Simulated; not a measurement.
# V_C (site 1) (+2) in a 108-atom cell of SiC (P6_3mc), part 2 of 2

One charge state (+2) of a vacancy in SiC (P6_3mc), run in a cell of 108 host atoms with 1 C taken out.

Plane-wave PAW DFT, r2SCAN; relaxation and single points of a defect supercell at fixed charge in a uniform background.

So far: Starting point; Geometry, r2SCAN.

### Step 3. Levels and charges at this geometry

Level of this step: plane-wave PAW DFT, r2SCAN; single point of a charged defect supercell on the structure relaxed with r2SCAN; PAW set soft_1.

Defect states can disperse in a cell of this size, so the energy is taken again at a 2×2×2 shifted mesh, on the relaxed structure. This run also reports how far each state near the gap is spread.

The sampling is now a 2×2×2 shifted mesh.

The input, qp2.point/input.yaml:

```yaml
crystal:
  checkpoint: "../qp2.relax.run"
  host: checkpoint
total_charge: 2
basis:
  ecutwfc: 500
  xc_grid: 2
hamiltonian:
  xc: r2scan
  pseudopotentials: { kind: paw, paw: { folder: soft_1 } }
kpoints:
  mp_grid: { grid: [2, 2, 2], shift: [0.5, 0.5, 0.5] }
scf:
  occupations: { method: fermi_dirac, width: 0.01 }
  max_iter: 80
output:
  forces: true
  eigenvalues: true
  charged_corrections:
    epsilon: [7.09, 7.09, 7.35]
    static_epsilon: [10.43, 10.43, 10.95]
    defect_position: [0.555556, 0.444444, 0.541528]
  eigenstates: { localisation: true }
  populations: true
checkpoint:
  read: "../qp2.relax.run"
  write: "../qp2.point.run"
  compress: false
  write_wavefunctions: false
  write_every: 100000
```

Run with:

```sh
$ dft run input.yaml --threads 4 --pin off --max-ram 15073MiB --backend cpu --events-out ev --progress --plain --runs-dir out
```

Numbers of over 12 decimals in the logs are rounded to 6 here.

What it wrote:

```text
[...]
crystal.checkpoint: the structure is that of <dir>, a `relax` run, at its step 7: its result, under r2scan at a charge of 2 e; 107 atoms read, 0 with a starting moment; crystal.structure_sha256 for this input is
[...]
Crystal: 107 atoms, lattice volume = 1066.620 Å³
Basis set: ecut = 500 eV, 27187 PW (Γ), exchange–correlation on 144×144×240 points (8 copies of the dense FFT grid, shifted against one another)
Bands: 320, of which v1, the nominal top of the filled ones, is band 213 counted from 1 (212 counted from 0)
Symmetry: 1 space group operations
[...]
k-points: 4 of 8 (time reversal used)
[...]
SCF iter   6: F=-47896.793162 eV  HF=-47896.793162 eV  |F-HF|=6.88e-9  |Δ(HF+E_count)|=   6.34e-7  Δρ=2.66e-6  dr2=7.77e-8  dr2_τ=7.07e-9  ethr=2.35e-11  ⟨swp⟩=8.2  Hψ=7128  notcnv=0
SCF 1 converged in 6 iterations: F = -47896.793162 eV  dr2 = 7.77e-8
[...]
SCF converged after 6 iterations
Free energy (F): -47896.793162 eV
[...]
Internal energy: -47896.793162 eV  (E = F + TS)
E sigma→0 (E₀):  -47896.793162 eV
Fermi energy:    10.739982 eV
[...]
--- Forces (eV/Å), atoms counted from 1 ---
  atom   1  Si     0.05033469    -0.02997630     0.04874588
  atom   2  Si    -0.05259955     0.04687738     0.01787517
  [... 42 atoms left out ...]
  atom  45  C     -0.01558159     0.08885430    -0.03121102
  [... 1 atom left out ...]
  atom  47  C     -0.01562210     0.06014162    -0.02565873
  [... 3 atoms left out ...]
  atom  51  Si     0.02180347    -0.00470802     0.11379786
  [... 1 atom left out ...]
  atom  53  Si    -0.04502841     0.04804617    -0.03077034
  [... 3 atoms left out ...]
  atom  57  C     -0.01750833     0.00201043    -0.06436155
  [... 30 atoms left out ...]
  atom  88  Si     0.10976744    -0.05840837    -0.01446065
  [... 2 atoms left out ...]
  atom  91  C      0.04539598    -0.04836979    -0.00241724
  atom  92  C     -0.08368886    -0.02273607    -0.03286531
  [... 1 atom left out ...]
  atom  94  C     -0.06893659    -0.02849690    -0.03007378
  [... 5 atoms left out ...]
  atom 100  Si    -0.05067766     0.01346240    -0.03297938
  [... 7 atoms left out ...]
  max |Σ_I F_I| component: 4.31e-2 eV/Å
[...]
F Makov-Payne    = n/a  (the rows are of the electrons' constant alone; dft place-levels tells what screens the charge)
[...]
--- Band table (eV) ---
[...]
[... further k-points left out ...]
--- Löwdin populations: 107 sites ---
  site symbol       q [e]
     0     Si      2.8878
     1     Si      2.8898
  [... 42 atoms left out ...]
    44      C      4.9670
  [... 1 atom left out ...]
    46      C      4.9622
  [... 3 atoms left out ...]
    50     Si      3.0508
  [... 1 atom left out ...]
    52     Si      3.0736
  [... 3 atoms left out ...]
    56      C      4.9673
  [... 30 atoms left out ...]
    87     Si      3.0945
  [... 2 atoms left out ...]
    90      C      4.9770
    91      C      4.9672
  [... 1 atom left out ...]
    93      C      4.9621
  [... 5 atoms left out ...]
    99     Si      3.0731
  [... 7 atoms left out ...]
  spilling = 0.010330 (of n_electrons = 426.000000)
```

Wall time 2.9 min (4 threads of Arm Neoverse V2, shared host); peak memory 7.6 GiB.

Reading the cycles: dr2 is the Hartree energy of the density residual (eV), the measure of convergence; HF is the Harris–Foulkes estimate of the energy, which meets the free energy F at convergence.

Under r2SCAN at a 2×2×2 shifted mesh the largest force component on this structure is 0.21 eV/Å, so it isn't at rest in these settings.

States next to the filling edge at the first k-point, on the run's own zero (eigenstates.tsv). The participation number counts the atoms that a state is spread over, of 107; bands count from 0.

| spin | band | energy (eV) | occupation | participation | largest share on | share |
| --- | --- | --- | --- | --- | --- | --- |
| both | 207 | 9.204 | 2.00 | 67.0 | C59 | 0.03 |
| both | 208 | 9.273 | 2.00 | 60.8 | C58 | 0.04 |
| both | 209 | 9.373 | 2.00 | 66.4 | C105 | 0.03 |
| both | 210 | 9.452 | 2.00 | 64.3 | C24 | 0.04 |
| both | 211 | 9.518 | 2.00 | 59.3 | C71 | 0.04 |
| both | 212 | 9.664 | 2.00 | 59.1 | C36 | 0.03 |
| both | 213 | 11.546 | 0.00 | 10.1 | Si53 | 0.21 |
| both | 214 | 11.999 | 0.00 | 13.4 | Si88 | 0.18 |
| both | 215 | 12.060 | 0.00 | 10.6 | Si51 | 0.26 |
| both | 216 | 12.865 | 0.00 | 84.3 | Si51 | 0.03 |
| both | 217 | 12.906 | 0.00 | 95.6 | Si88 | 0.03 |

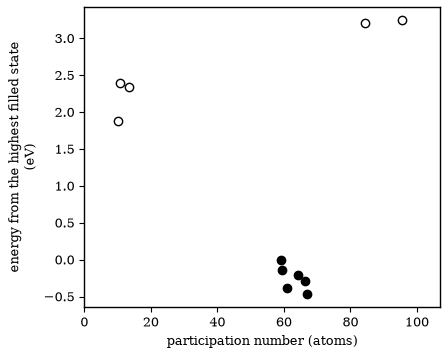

States next to the filling edge at the first k-point: energy against spread. Filled marks are occupied, open marks empty.

Under r2SCAN at the first k-point of a 2×2×2 shifted mesh, the highest filled state is spread over 59 of 107 atoms, and the lowest empty one, 1.88 eV above it, is spread over 10 of 107 atoms.

Valence electrons by atom (Löwdin), nearest atoms first, with the excess over far atoms of the same element, which can also hold differences between inequivalent host sites (the log counts sites from 0):

| atom | distance from the centre (Å) | electrons | excess |
| --- | --- | --- | --- |
| Si88 | 1.92 | 3.094 | 0.195 |
| Si53 | 1.95 | 3.074 | 0.174 |
| Si100 | 1.95 | 3.073 | 0.174 |
| Si51 | 1.98 | 3.051 | 0.151 |
| C47 | 3.01 | 4.962 | -0.031 |
| C94 | 3.01 | 4.962 | -0.031 |
| C92 | 3.02 | 4.967 | -0.026 |
| C45 | 3.02 | 4.967 | -0.026 |

From the caveats of place-levels on the r2SCAN run of this state at a 2×2×2 shifted mesh, each cut to its opening words:

- charge +2: it parts from the run at its places by a charge that spreads by about 1.7 Å along one vector (1.4 Å or more is wide), by its potential at epsilon [7.09, 7.09, [...]

### Step 4. Results

| Item | Value |
| --- | --- |
| charge | +2 |
| total moment | none, the run has no spin polarisation |
| energy gained in the first finished relaxation of this state as set up | 4.35 eV, from the randomly displaced start |
| largest displacement from the ideal sites | 0.12 Å |
| atoms nearest to the centre | Si 1.92, Si 1.95, Si 1.95, Si 1.98, C 3.01, C 3.01, C 3.02, C 3.02, C 3.02, C 3.02, C 3.02, C 3.02, C 3.02, C 3.02 Å |
| highest filled state at the first k-point | spread over 59 of 107 atoms |
| lowest empty state at the first k-point | 1.88 eV above it, spread over 10 of 107 atoms |

What this shows: At charge +2 the cell relaxes by 4.35 eV from its start (a figure that depends in part on that start) in its first finished relaxation; after the last one (r2SCAN) atoms stand up to 0.12 Å from the ideal sites; at the first k-point the highest filled state is spread over 59 of 107 atoms and the lowest empty one lies 1.88 eV above it. place-levels (r2SCAN) holds charge +2 at 0 μB, and puts (+2/+1) at 1.15 eV above the valence top, with a gap of 2.37 eV. The energy fell by 4.345 eV from the randomly displaced start; against the sites as typed, Si51 ends farthest off, by 0.12 Å, once the mean shift is taken out. Against a neutral run at the same places, place-levels reads the difference in charge as wide (1.66 Å where it is widest against the cell, wide from 1.36 Å); the carrier so read can be that of either run. Keep in mind: r2SCAN makes the gap too small and tends to spread out bound carriers; force components of up to 0.21 eV/Å remain in a run at the final settings.

[Logs are printed without paths, hosts, clocks, repeated set-up lines and the standing remarks that a program may print on its own settings, such as how far it seeks lower states.]

[Hosts, paths, dates, database ids (printed as entryN), source tags and the programs' standing remarks are cut or masked in the printed files.]

[A defect's name tells the site on which it was built; relaxed atoms can leave that site.]

[For some hosts the program warned that the k-mesh of the response run may be too coarse for force constants and the static dielectric constant; such warnings are not shown here.]
